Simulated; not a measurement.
**Li_Si (0) in a 108-atom cell of SiC (P6_3mc)**

One charge state (0) of a substitutional impurity in SiC (P6_3mc), run in a cell of 108 host atoms with 1 Si taken out and 1 Li put in.

Program: an electronic-structure code. Level of theory: plane-wave PAW DFT, r2SCAN; relaxation and single points of a defect supercell. Results are calculated unless marked as measured.

### 1. Starting point

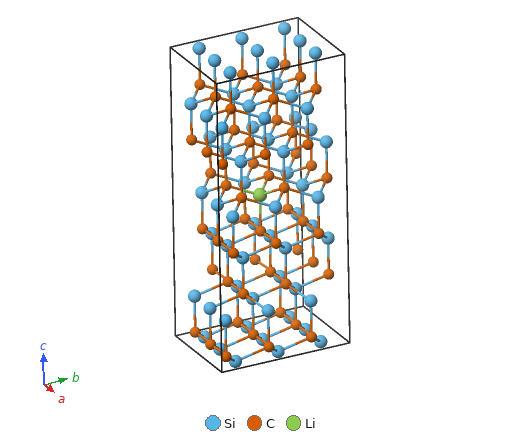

The starting structure, seen slightly off an axis (silicon blue, carbon orange, lithium green). Some periodic images of atoms are drawn too.

The cell holds 108 atoms: 53 Si, 54 C and 1 Li. Its edges and angles: a = 9.236 Å, b = 9.236 Å, c = 15.108 Å, α = 90.0°, β = 90.0°, γ = 120.0°. It derives from SiC (space group P6_3mc). Nearest the centre at fractional (0.667, 0.667, 0.500): Li101 at 0.00 Å, C71 at 1.89 Å, C107 at 1.89 Å, C59 at 1.89 Å, C104 at 1.89 Å, Si77 at 3.08 Å, Si53 at 3.08 Å, Si5 at 3.08 Å.

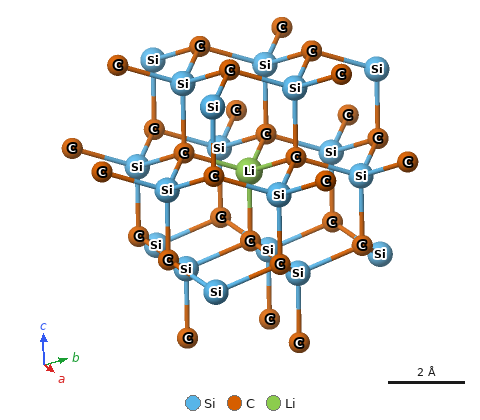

The atoms within 5 Å of the centre.

Screening for the image-charge correction: ε∞ = (7.09, 7.09, 7.35), ε0 = (10.43, 10.43, 10.95), computed on the host (DFPT, PBEsol, on the r2SCAN cell), and a cell off the functional's own equilibrium shifts the ionic part.

The cell's shortest repeat is 9.2 Å.

The run is spin-polarised, with the moment locked to 3 μB.

### 2. Relaxation, r2SCAN

Random displacements of about 0.05 Å break the site symmetry at the start, so that the relaxation can reach a distorted minimum if there is one. Forces are taken at one point at (¼, ¼, ¼). The moment is locked at 3 μB to get this spin state; other moments, where tried, are runs of their own.

Contents of q0_M3.relax/input.yaml:

```yaml
crystal:
  lattice:
    - [9.23599493, 0.0, 0.0]
    - [-4.61799746, 7.99860624, 0.0]
    - [0.0, 0.0, 15.1078644]
  atoms:
    - { symbol: Si, position: [0.11111111, 0.22222222, 0.8329854] }
    - { symbol: Si, position: [0.22222222, 0.11111111, 0.3329854] }
[... 2 atom lines left out ...]
    - { symbol: Si, position: [0.0, 0.0, 0.49972248] }
[... 2 atom lines left out ...]
    - { symbol: C, position: [0.0, 0.0, 0.37436694] }
[... 2 atom lines left out ...]
    - { symbol: C, position: [0.22222222, 0.11111111, 0.54152848] }
[... 2 atom lines left out ...]
    - { symbol: Si, position: [0.22222222, 0.44444444, 0.3329854] }
    - { symbol: Si, position: [0.22222222, 0.44444444, 0.66650102] }
[... 7 atom lines left out ...]
    - { symbol: C, position: [0.22222222, 0.44444444, 0.54152848] }
[... 5 atom lines left out ...]
    - { symbol: Si, position: [0.0, 0.66666667, 0.49972248] }
[... 2 atom lines left out ...]
    - { symbol: C, position: [0.0, 0.66666667, 0.37436694] }
    - { symbol: C, position: [0.11111111, 0.88888889, 0.70799668] }
[... 1 atom line left out ...]
    - { symbol: C, position: [0.22222222, 0.77777778, 0.54152848] }
[... 5 atom lines left out ...]
    - { symbol: Si, position: [0.33333333, 0.0, 0.49972248] }
[... 3 atom lines left out ...]
    - { symbol: C, position: [0.44444444, 0.22222222, 0.70799668] }
[... 1 atom line left out ...]
    - { symbol: C, position: [0.55555556, 0.11111111, 0.54152848] }
[... 2 atom lines left out ...]
    - { symbol: Si, position: [0.55555556, 0.44444444, 0.3329854] }
    - { symbol: Si, position: [0.55555556, 0.44444444, 0.66650102] }
[... 1 atom line left out ...]
    - { symbol: Si, position: [0.33333333, 0.33333333, 0.49972248] }
[... 2 atom lines left out ...]
    - { symbol: C, position: [0.33333333, 0.33333333, 0.37436694] }
    - { symbol: C, position: [0.44444444, 0.55555556, 0.70799668] }
    - { symbol: C, position: [0.55555556, 0.44444444, 0.20799668] }
    - { symbol: C, position: [0.55555556, 0.44444444, 0.54152848] }
[... 2 atom lines left out ...]
    - { symbol: Si, position: [0.55555556, 0.77777778, 0.3329854] }
    - { symbol: Si, position: [0.55555556, 0.77777778, 0.66650102] }
[... 1 atom line left out ...]
    - { symbol: Si, position: [0.33333333, 0.66666667, 0.49972248] }
[... 2 atom lines left out ...]
    - { symbol: C, position: [0.33333333, 0.66666667, 0.37436694] }
    - { symbol: C, position: [0.44444444, 0.88888889, 0.70799668] }
    - { symbol: C, position: [0.55555556, 0.77777778, 0.20799668] }
    - { symbol: C, position: [0.55555556, 0.77777778, 0.54152848] }
[... 2 atom lines left out ...]
    - { symbol: Si, position: [0.88888889, 0.11111111, 0.3329854] }
    - { symbol: Si, position: [0.88888889, 0.11111111, 0.66650102] }
[... 1 atom line left out ...]
    - { symbol: Si, position: [0.66666667, 0.0, 0.49972248] }
[... 2 atom lines left out ...]
    - { symbol: C, position: [0.66666667, 0.0, 0.37436694] }
[... 2 atom lines left out ...]
    - { symbol: C, position: [0.88888889, 0.11111111, 0.54152848] }
[... 2 atom lines left out ...]
    - { symbol: Si, position: [0.88888889, 0.44444444, 0.3329854] }
    - { symbol: Si, position: [0.88888889, 0.44444444, 0.66650102] }
[... 1 atom line left out ...]
    - { symbol: Si, position: [0.66666667, 0.33333333, 0.49972248] }
[... 2 atom lines left out ...]
    - { symbol: C, position: [0.66666667, 0.33333333, 0.37436694] }
    - { symbol: C, position: [0.77777778, 0.55555556, 0.70799668] }
[... 1 atom line left out ...]
    - { symbol: C, position: [0.88888889, 0.44444444, 0.54152848] }
[... 2 atom lines left out ...]
    - { symbol: Si, position: [0.88888889, 0.77777778, 0.3329854] }
    - { symbol: Si, position: [0.88888889, 0.77777778, 0.66650102] }
[... 1 atom line left out ...]
    - { symbol: Li, position: [0.66666667, 0.66666667, 0.49972248] }
[... 2 atom lines left out ...]
    - { symbol: C, position: [0.66666667, 0.66666667, 0.37436694] }
    - { symbol: C, position: [0.77777778, 0.88888889, 0.70799668] }
    - { symbol: C, position: [0.88888889, 0.77777778, 0.20799668] }
    - { symbol: C, position: [0.88888889, 0.77777778, 0.54152848] }
    - { symbol: C, position: [0.77777778, 0.88888889, 0.04152848] }
  host:
    repeats: [3, 3, 1]
    atoms:
      - { symbol: Si, position: [0.33333333, 0.66666667, 0.8329854] }
      - { symbol: Si, position: [0.66666667, 0.33333333, 0.3329854] }
      # ... 10 more atoms of the perfect host
basis:
  ecutwfc: 500
  xc_grid: 2
hamiltonian:
  xc: r2scan
  pseudopotentials: { kind: paw, paw: { folder: soft_1 } }
kpoints:
  mp_grid: { grid: [1, 1, 1], shift: [0.25, 0.25, 0.25] }
magnetization:
  spin_polarized: true
  initial_magnetization: 3
  spin_locking: { lock_magnetization: hard }
scf:
  occupations: { method: fixed }
  max_iter: 60
output:
  forces: true
  charged_corrections:
    epsilon: [7.09, 7.09, 7.35]
    static_epsilon: [10.43, 10.43, 10.95]
    defect_position: [0.666667, 0.666667, 0.499722]
relax:
  f_tol: 0.02
  max_steps: 80
  random_displacement: { amplitude: 0.05, seed: 145 }
checkpoint:
  write: "../q0_M3.relax.run"
  compress: false
  write_wavefunctions: true
  write_every: 100000
```

The run is started by

```sh
> dft run input.yaml --threads 4 --pin off --max-ram 15073MiB --backend cpu --events-out ev --progress --plain --runs-dir out
```

Numbers of over 12 decimals in the logs are rounded to 6 here.

The program printed:

```text
[... repeated set-up lines and file paths are left out, and long positions are rounded to six places ...]
Warning: This run holds its total moment fixed (magnetization.spin_locking.lock_magnetization: hard) and mixes its density by anderson or broyden (scf.mixing.algorithm, typed or taken by auto). [...]
Engine: dft, aarch64-unknown-linux-gnu
Pseudopotentials: kind: paw
Pseudopotential: Si, paw, valence charge 4, recommended cutoff 500 eV (meta_gga), soft_1/Si.paw
Pseudopotential: C, paw, valence charge 4, recommended cutoff 500 eV (meta_gga), soft_1/C.paw
Pseudopotential: Li, paw, valence charge 3, recommended cutoff 500 eV (meta_gga), soft_1/Li.paw
Functional definition: r2SCAN
  parameter k0 = 0.174
  parameter k1 = 0.065
  parameter a1 = 4.9479
  exchange = r2scan_x(k0 = k0, k1 = k1, a1 = a1)
  correlation = r2scan_c
Crystal: 108 atoms, lattice volume = 1116.095 Å³
Basis set: ecut = 500 eV, 28399 PW (Γ), exchange–correlation on 144×144×240 points (8 copies of the dense FFT grid, shifted against one another)
Bands: 325, of which v1, the nominal top of the filled ones, is band 216 counted from 1 (215 counted from 0)
Symmetry: 1 space group operations
k-points: 1
Non-local potential: Si, projectors of the file, l = 0: 2, l = 1: 2, l = 2: 1
Non-local potential: C, projectors of the file, l = 0: 2, l = 1: 2, l = 2: 1
Non-local potential: Li, projectors of the file, l = 0: 3, l = 1: 2, l = 2: 1
PAW form: soft (Blöchl's): semilocal exchange-correlation on the pseudo side does not see the compensation charge
PAW frozen core: Si, regenerated for the run's functional (the file was generated under x = pbe(κ = 0.804, μ = 0.219515), c = pbe(β = 0.066725))
PAW frozen core: C, regenerated for the run's functional (the file was generated under x = pbe(κ = 0.804, μ = 0.219515), c = pbe(β = 0.066725))
PAW one-centre angular grid: Si, 302 points (default); XC on 160 Gauss nodes
PAW one-centre angular grid: C, 302 points (default); XC on 219 of its mesh's 2255 points in the sphere
PAW one-centre angular grid: Li, 302 points (default); XC on 295 of its mesh's 2161 points in the sphere
Initial density: superposition of atomic densities (chi_scale 0.1, normalization cell, long waves kept (reshape's long-wave potential 0.22 eV rms))
Starting moments: Σ|m| = 3 μB on 108 of 108 sites
Initial wavefunctions: pseudopotential atomic-orbital guess
Functional: x = r2scan, c = r2scan; τ floored in thin density (d = 2e-4 eV/Å³)
SCF iter   1: F=—  HF=-47764.590091 eV  |F-HF|=—  |Δ(HF+E_count)|=         —  Δρ=7.24e-2 (↑7.24e-2 ↓7.00e-2)  dr2=3.05e2  dr2_τ=7.29e0  dr2_m=5.53e-2  M=3.000 μB ∫|m|=3.002 μB  β_m=1.20  ethr=3.10e-3  ⟨swp⟩=5.0  Hψ=2214  notcnv=0  defer=210
preconditioner: auto → Resta (q_TF=auto, 2.328 Å⁻¹)  ε∞=3.9  [insulator: Δε(μ)=0.034 eV  Ē_g=13.610 eV  n_scr=244 (ndim 8)  ℏωp=23.0 eV  f_vac=0.000  ε∞_Penn≈3.9]
spin=Collinear: Resta preconditioning applied to the charge; magnetization (m = ρ↑ − ρ↓) channel mixes plain (no charge-response kernel on spin).
SCF iter   2: F=—  HF=-47707.829415 eV  |F-HF|=—  |Δ(HF+E_count)|=    5.68e1  Δρ=4.26e-2 (↑4.15e-2 ↓4.26e-2)  dr2=9.27e1  dr2_τ=4.56e-1  dr2_m=3.74e-1  M=3.000 μB ∫|m|=3.618 μB  β_m=1.20  ethr=3.10e-3  ⟨swp⟩=3.0  Hψ=1108  notcnv=0  defer=212  κ⁻¹=1.0e0(r=1)
SCF iter   3: F=—  HF=-47691.532634 eV  |F-HF|=—  |Δ(HF+E_count)|=    1.63e1  Δρ=1.91e-2 (↑1.91e-2 ↓1.88e-2)  dr2=1.37e1  dr2_τ=8.61e-2  dr2_m=1.12e-1  M=3.000 μB ∫|m|=3.660 μB  β_m=1.20  ethr=3.10e-3  ⟨swp⟩=3.5  Hψ=999  notcnv=0  defer=215  κ⁻¹=1.3e-1(r=2)
SCF iter   4: F=—  HF=-47691.968142 eV  |F-HF|=—  |Δ(HF+E_count)|=   4.36e-1  Δρ=1.07e-2 (↑1.07e-2 ↓1.06e-2)  dr2=2.87e0  dr2_τ=1.73e-2  dr2_m=1.39e-2  M=3.000 μB ∫|m|=3.513 μB  β_m=1.20  ethr=3.10e-3  ⟨swp⟩=2.5  Hψ=892  notcnv=0  defer=214  κ⁻¹=1.0e-2(r=3)
SCF iter   5: F=—  HF=-47692.378289 eV  |F-HF|=—  |Δ(HF+E_count)|=   4.10e-1  Δρ=5.94e-3 (↑5.80e-3 ↓5.94e-3)  dr2=9.10e-1  dr2_τ=5.50e-3  dr2_m=4.72e-3  M=3.000 μB ∫|m|=3.375 μB  β_m=1.20  ethr=6.65e-4  ⟨swp⟩=2.5  Hψ=612  notcnv=0  defer=215  κ⁻¹=3.0e-3(r=4)
SCF iter   6: F=—  HF=-47692.536507 eV  |F-HF|=—  |Δ(HF+E_count)|=   1.58e-1  Δρ=1.11e-3 (↑1.11e-3 ↓1.11e-3)  dr2=3.37e-2  dr2_τ=4.73e-4  dr2_m=3.71e-3  M=3.000 μB ∫|m|=3.394 μB  β_m=1.20  ethr=2.11e-4  ⟨swp⟩=3.0  Hψ=877  notcnv=0  defer=215  κ⁻¹=4.4e-4(r=5)
SCF iter   7: F=—  HF=-47692.550432 eV  |F-HF|=—  |Δ(HF+E_count)|=   1.39e-2  Δρ=7.09e-4 (↑6.28e-4 ↓7.09e-4)  dr2=1.70e-2  dr2_τ=1.23e-4  dr2_m=3.83e-4  M=3.000 μB ∫|m|=3.356 μB  β_m=1.20  ethr=7.81e-6  ⟨swp⟩=2.5  Hψ=790  notcnv=0  defer=215  κ⁻¹=4.5e-5(r=6)
SCF iter   8: F=—  HF=-47692.552458 eV  |F-HF|=—  |Δ(HF+E_count)|=   2.03e-3  Δρ=3.72e-4 (↑3.72e-4 ↓3.67e-4)  dr2=4.03e-3  dr2_τ=3.55e-5  dr2_m=3.03e-5  M=3.000 μB ∫|m|=3.342 μB  β_m=1.20  ethr=3.93e-6  ⟨swp⟩=2.5  Hψ=853  notcnv=0  defer=215  κ⁻¹=1.7e-5(r=7)
SCF iter   9: F=—  HF=-47692.553193 eV  |F-HF|=—  |Δ(HF+E_count)|=   7.35e-4  Δρ=2.26e-4 (↑2.10e-4 ↓2.26e-4)  dr2=1.38e-3  dr2_τ=1.14e-5  dr2_m=3.55e-5  M=3.000 μB ∫|m|=3.343 μB  β_m=1.20  ethr=9.35e-7  ⟨swp⟩=2.5  Hψ=1039  notcnv=0  defer=215  κ⁻¹=2.9e-6(r=8)
[...]
relax step   5: F+E_penalty+E_count = -47696.43223545 eV  Δ(F+E_penalty+E_count) = +3.743e-2 eV  max|allowed force component| = 4.962e-1 eV/Å  Δτ_max = 0.1142 Å  (9 SCF iters, dr2 threshold 5.94e-6 eV, rejected (line search))
relax step   6: F+E_penalty+E_count = -47696.48711264 eV  Δ(F+E_penalty+E_count) = -1.745e-2 eV  max|allowed force component| = 1.208e-1 eV/Å  Δτ_max = 0.0283 Å  (12 SCF iters, accepted)
relax step   7: F+E_penalty+E_count = -47696.49135873 eV  Δ(F+E_penalty+E_count) = -4.246e-3 eV  max|allowed force component| = 2.727e-2 eV/Å  Δτ_max = 0.0101 Å  (8 SCF iters, dr2 threshold 1.07e-6 eV, accepted)
[...]
relax step   8: F+E_penalty+E_count = -47696.49156449 eV  Δ(F+E_penalty+E_count) = -2.058e-4 eV  max|allowed force component| = 8.587e-3 eV/Å  Δτ_max = 0.0034 Å  (8 SCF iters, accepted)
NSCF: frozen V_eff on 1 k-points
the band table was solved once a step of the walk had ended and its energy, with any forces and stress, was formed, with the checks that follow a solve (3436 applications of the Hamiltonian). They found nothing against the state; [...]
iter 1 solved again at ethr=5.92e-12 eV; its pass at ethr=3.10e-3 eV (dr2=2.55e-8 eV) is discarded
SCF iter   1: F=—  HF=-47696.491564 eV  |F-HF|=—  |Δ(HF+E_count)|=         —  Δρ=9.86e-7 (↑8.57e-7 ↓9.86e-7)  dr2=2.56e-8  dr2_τ=1.65e-10  dr2_m=5.37e-10  M=3.000 μB ∫|m|=3.372 μB  β_m=1.20  ethr=5.92e-12  ⟨swp⟩=1.0  Hψ=1806  notcnv=0
SCF iter   2: F=-47696.491564 eV  HF=-47696.491564 eV  |F-HF|=6.27e-9  |Δ(HF+E_count)|=   6.82e-9  Δρ=6.99e-7 (↑6.54e-7 ↓6.99e-7)  dr2=1.38e-8  dr2_τ=7.32e-11  dr2_m=4.28e-11  M=3.000 μB ∫|m|=3.372 μB  ethr=5.92e-12  ⟨swp⟩=3.0  Hψ=1103  notcnv=0
SCF 9 converged in 2 iterations: F = -47696.491564 eV  dr2 = 1.38e-8
NSCF: frozen V_eff on 1 k-points
the band table was solved once a step of the walk had ended and its energy, with any forces and stress, was formed, with the checks that follow a solve (2110 applications of the Hamiltonian). They found nothing against the state; [...]
SCF converged after 2 iterations
Stability not checked: this state was not tested for a lower state beside it, because the mixer in use, unlike msr1, does not test its closes by its own steps (another_mixer; see scf.mixing.algorithm and scf.lower_state_search)
Magnetization: 3.0000 μB (217.0000 up, 214.0000 down)
Absolute magnetization: 3.3786 μB (∫|ρ↑−ρ↓|, with the PAW one-centre terms)
Spin contamination: 0.0262 ħ² per cell (⟨S²⟩ above its minimum at these occupations)
Per-site moments (μB) at R_I (Å): [(9.466763127878894e-6, 0.776349), (-0.000600432, 0.775741), (-0.0010226, 0.776641), [... 105 left out ...]
Free energy (F): -47696.491564 eV
Harris-Foulkes:  -47696.491564 eV  (|F-HF|=6.27e-9)
Internal energy: -47696.491564 eV  (E = F + TS)
E sigma→0 (E₀):  -47696.491564 eV
Fermi energy:    9.207978 (↑ 9.207978, ↓ 9.168798) eV
--- Per-component energies (eV) ---
  E_band       = 1238.219624
  E_kinetic    = 7182.620031
  E_local      = -5293.538918  (includes V_loc(G=0)·N_el)
  E_nonlocal   = 2343.154619
  E_hartree    = 1778.362155
  E_xc         = -5432.512907
  E_vxc        = -6320.816167  (∫ρ·V_xc dr)
  E_paw        = -32981.223644  (= ΣΔE_a)
  E_vpaw       = -524.327137  (= ΣTr[D̂ρ^β])
  E_aug_tail   = 0.000916  (compensation charges beyond the density's cutoff)
  E_vtau       = 294.401982  (kinetic-family band-sum trace: ∫τ·v_τ [+ j·A + Jᵃ·Aᵃ] dr)
  E_ewald      = -15287.965073
  E_core_change = -5.388744  (= ΣΔE_core)
  E_smearing   = -0.000000  (= −TS)
  E_closure    = 0.000000  (closes the sum)
  Σ components = -47696.491564   (vs F -47696.491564, Δ=0.00e0)
--- Forces (eV/Å), atoms counted from 1 ---
  atom   1  Si     0.00002697    -0.00117715    -0.00031483
  atom   2  Si     0.00036075    -0.00197607    -0.00178646
  [... 2 atoms left out ...]
  atom   5  Si    -0.00329485    -0.00401203     0.00146468
  [... 23 atoms left out ...]
  atom  29  Si     0.00135151     0.00166120     0.00177201
  [... 23 atoms left out ...]
  atom  53  Si    -0.00641889    -0.00103389    -0.00050360
  [... 5 atoms left out ...]
  atom  59  C     -0.00069707    -0.00247902     0.00116620
  [... 5 atoms left out ...]
  atom  65  Si    -0.00278781     0.00456882     0.00324134
  [... 5 atoms left out ...]
  atom  71  C      0.00286789    -0.00096530    -0.00121377
  [... 5 atoms left out ...]
  atom  77  Si    -0.00201899    -0.00214293     0.00395796
  [... 23 atoms left out ...]
  atom 101  Li    -0.00863851    -0.00286362    -0.00432235
  [... 2 atoms left out ...]
  atom 104  C      0.00040566     0.00067828     0.00359009
  [... 2 atoms left out ...]
  atom 107  C      0.00480471     0.00423420     0.00072324
  [... 1 atom left out ...]
  max |Σ_I F_I| component: 8.15e-2 eV/Å
--- Band table (eV) ---
  k-point 0 ↑: bands = ["-36.1709", "-6.5619", "-6.2838", "-6.0973", [... 317 left out ...] "18.0506", "18.0736", "18.1092", "18.1460"]
  k-point 0 ↓: bands = ["-36.0988", "-6.5380", "-6.2483", "-6.0744", [... 317 left out ...] "18.0676", "18.0947", "18.1309", "18.1696"]
--- Relaxed structure (8 steps of the walk, 7 accepted, 0 SCFs on fresh bases) ---
  F+E_penalty+E_count = -47696.49156449 eV   max|allowed force component| = 8.587e-3 eV/Å
  atoms:
    - { symbol: Si, position: [0.111120, 0.222029, 0.832929] }
    - { symbol: Si, position: [0.221666, 0.111808, 0.332909] }
    [... 2 atoms left out ...]
    - { symbol: Si, position: [0.000339, 0.002396, 0.499596] }
    [... 23 atoms left out ...]
    - { symbol: Si, position: [-0.000614, 0.665294, 0.498992] }
    [... 23 atoms left out ...]
    - { symbol: Si, position: [0.331559, 0.333376, 0.499683] }
    [... 5 atoms left out ...]
    - { symbol: C, position: [0.543328, 0.421234, 0.546106] }
    [... 5 atoms left out ...]
    - { symbol: Si, position: [0.334366, 0.667002, 0.499450] }
    [... 5 atoms left out ...]
    - { symbol: C, position: [0.547587, 0.785806, 0.544363] }
    [... 5 atoms left out ...]
    - { symbol: Si, position: [0.666378, -0.000991, 0.499395] }
    [... 23 atoms left out ...]
    - { symbol: Li, position: [0.670251, 0.664370, 0.499808] }
    [... 2 atoms left out ...]
    - { symbol: C, position: [0.665685, 0.667747, 0.361220] }
    [... 2 atoms left out ...]
    - { symbol: C, position: [0.913167, 0.790619, 0.546254] }
    [... 1 atom left out ...]
```

Wall time 11 min (4 threads of Arm Neoverse V1, shared host); peak memory 5.3 GiB.

Step by step:

```tsv
step	energy less that of the first step (eV)	largest force component (eV/Å)
1	0.0000	2.8494
2	-2.9954	1.1720
3	-3.6990	1.0487
4	-3.9159	0.2843
5	-3.8785	0.4962
6	-3.9334	0.1208
7	-3.9376	0.0273
8	-3.9378	0.0086
```

Relaxation step 5 was tried and not accepted.

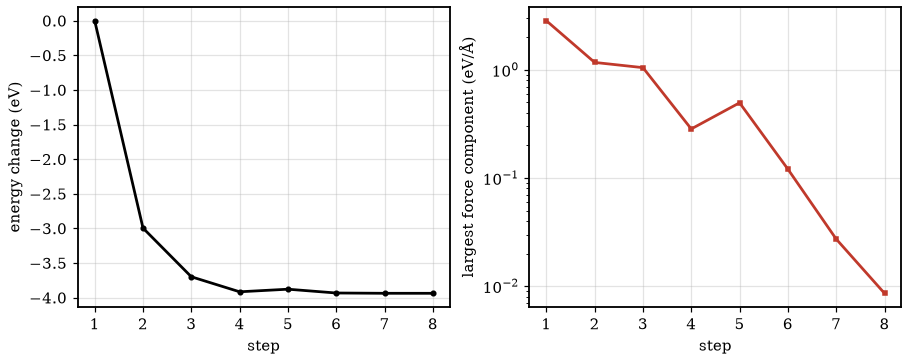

Energy and largest force along the relaxation.

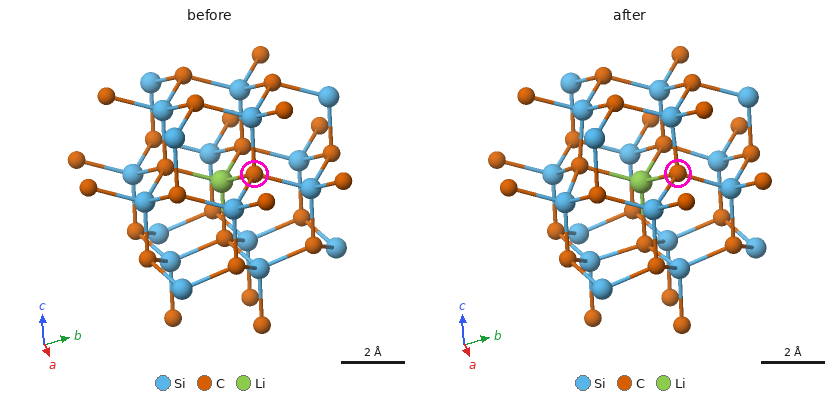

Before and after: the atoms that start within 5 Å of the centre. C107, which moves most, is ringed if it is among them.

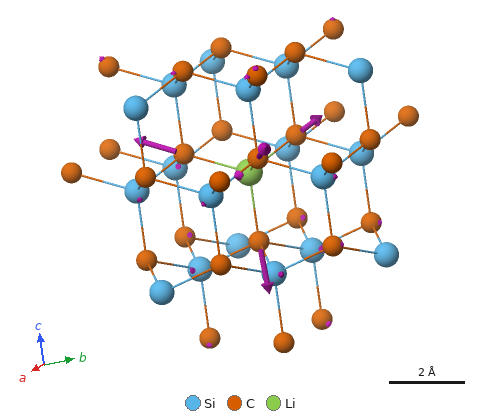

Displacements in the relaxation from the typed sites near the centre, exaggerated, the mean shift taken out; the longest in the cell stands for 0.21 Å.

The atoms that moved most (Å, from the sites as typed, ahead of the random displacement, the mean shift of all atoms taken out):

```tsv
atom	dx	dy	dz	length
C107	0.168	0.101	0.071	0.208
C104	-0.011	0.007	-0.199	0.200
C59	-0.003	-0.187	0.068	0.199
C71	-0.108	0.063	0.042	0.132
Li101	0.047	-0.020	0.001	0.051
Si62	-0.024	0.014	-0.003	0.028
C45	0.002	-0.012	0.018	0.022
Si99	-0.003	0.000	0.021	0.021
```

The largest force component ends at 0.0086 eV/Å, within the tolerance of 0.02 eV/Å. The energy fell by 3.94 eV, counted from the randomly displaced start.

Neighbours of Li101 at the end:

```tsv
atom	distance (Å)
C71	2.065
C107	2.066
C59	2.067
C104	2.095
Si29	3.036
Si89	3.038
Si98	3.077
Si99	3.082
Si50	3.084
Si5	3.086
Si51	3.086
Si53	3.093
Si63	3.104
Si77	3.109
Si65	3.114
Si62	3.131
```

(Continued in part 2 of 2.)

[Logs are printed without paths, hosts, clocks, repeated set-up lines and the standing remarks that a program may print on its own settings, such as how far it seeks lower states.]

[Hosts, paths, dates, database ids (printed as entryN), source tags and the programs' standing remarks are cut or masked in the printed files.]

[A defect's name tells the site on which it was built; relaxed atoms can leave that site.]

[For some hosts the program warned that the k-mesh of the response run may be too coarse for force constants and the static dielectric constant; such warnings are not shown here.]
